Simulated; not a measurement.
# Na₂RuO₃: crystal structure

Na₂RuO₃, monoclinic, space group C2/m (No. 12), with a = 5.406 Å, b = 9.353 Å, c = 5.586 Å and β = 109.3°. This is the relaxed structure, by PBEsol.

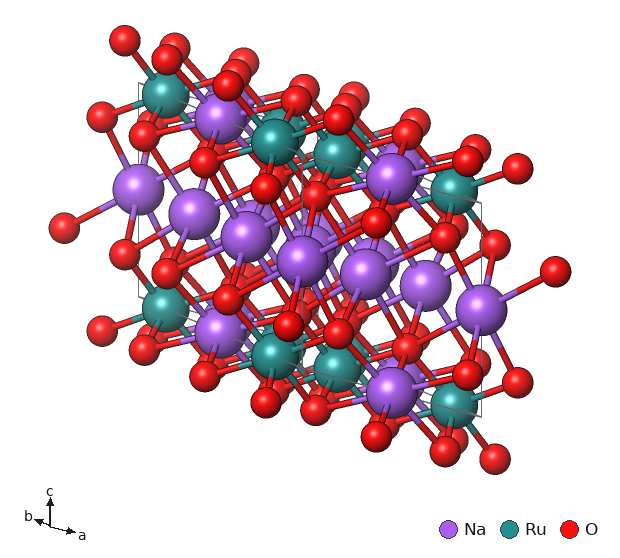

Atoms beyond the cell are drawn where they complete the neighbours of those inside.

Of the 8 Na atoms in the cell, 4 have six O neighbours, two at 2.28 Å and four at 2.40–2.50 Å. The other 4 have six O neighbours, 2.25–2.46 Å away, at the corners of a distorted octahedron. Each Ru has six O neighbours, 2.01–2.03 Å away, at the corners of a distorted octahedron. The RuO₆ octahedra share edges with one another. Each O is bound to four Na and two Ru. The bonds link all atoms into one three-dimensional net.

The conventional cell holds 4 formula units in 266.6 Å³, which makes a density of 4.86 g/cm³.

Measured cost: 6 min on 4 threads of Arm Neoverse V1, shared host (cell relaxation, PBEsol, spin-polarised, Na2RuO3, 12 atoms, k-mesh 8×8×6, cutoff 420 eV).
